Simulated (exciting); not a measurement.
# The As K absorption edge of BAs: the core exciton

BAs (space group P6₃mc, No. 186), with a = 3.391 Å and c = 5.610 Å. The absorbing As atom has four B at 2.08 to 2.10 Å as nearest neighbours. The As K edge comes from the Bethe–Salpeter equation on LDA bands in exciting, an all-electron program, with 21 empty bands on 5 × 5 × 2 k-points and a Lorentzian half width of 1.07 eV. One curve leaves out the interaction between the excited electron and the core hole.

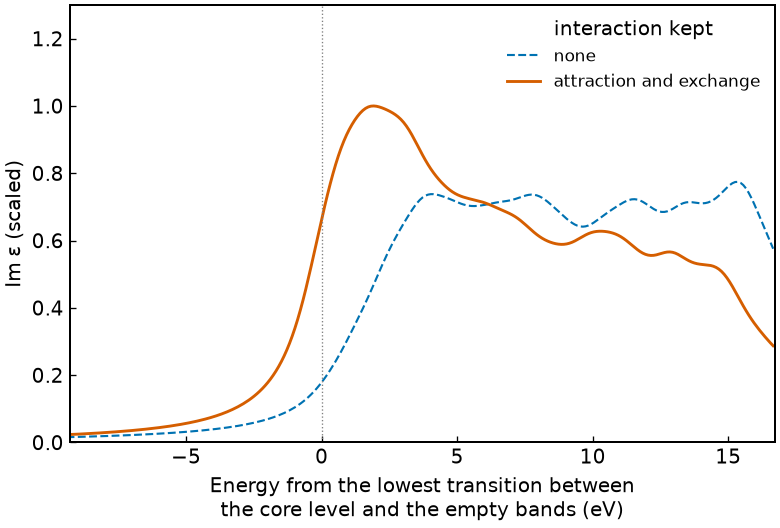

Of the absorption drawn, the part below 3 eV rises from 15 to 32 %: the attraction between the electron and the hole moves weight down. The first bright line lies 0.4 eV below the plot's zero: there the electron is bound to the core hole, though the broadening merges the line with its neighbours. On 50 k-points such energies aren't converged. Small wiggles at higher energy come partly from the coarse mesh. The computed onset is no measured edge energy, so only energy differences are shown. This is not the usual form of BAs, which has the space group F4̄3m.

Measured cost of this study's runs, whether or not they are used above (exciting, LDA, LAPW, BAs, 4 atoms), on shared hosts:

| run | k-mesh | empty bands | hardware | runs | wall time |
| --- | --- | --- | --- | --- | --- |
| SCF | 5×5×3 | – | 4 MPI ranks of Arm Neoverse V1 | 2 | 34 to 39 s each |
| core-level BSE | 5×5×2 | 21 | 4 MPI ranks of Arm Neoverse V1 | 1 | 7.6 min |
| independent-particle core spectrum, from stored matrix elements | 5×5×2 | 21 | 4 threads of Arm Neoverse V1 | 1 | 1.5 s |

Each time is that of one step. Some steps read the files of earlier runs, which need not all be listed here.
